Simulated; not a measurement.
# MnO: spin-wave dispersion

MnO (space group P6₃mc, No. 186), with a = 3.372 Å and c = 5.386 Å. Magnons computed with PBEsol with a Hubbard term (U − J = 4.0 eV on Mn, a chosen value on which the result depends), from exchange couplings between the atomic moments.

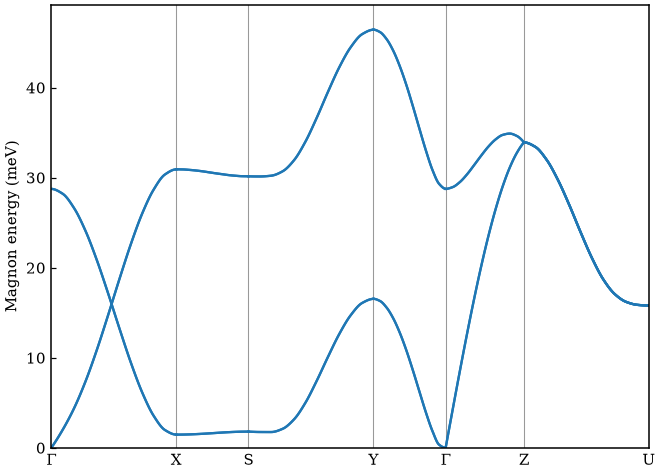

The order computed is antiferromagnetic, with moments of 3.89 μB on Mn. It is the lowest of the few orders that were tried for this material, which needn't be the order found in nature. Four branches, one for each magnetic atom of the cell and coinciding in pairs, reach up to 46.4 meV, at Y. From Γ towards X the energy starts out roughly in proportion to the wavevector, as it should in an antiferromagnet. The path runs in the Brillouin zone of the magnetic cell, which is smaller than that of the crystal. The calculation knows no magnetic anisotropy, which would open a small gap at Γ.

Run time: 5.7 min on 4 threads of Arm Neoverse V1, shared host (SCF, exchange couplings and bands, from a saved state, PBEsol+U, spin-polarised, MnO, 8 atoms, k-mesh 8×4×4, cutoff 420 eV). The earlier runs whose files it reads are not counted.
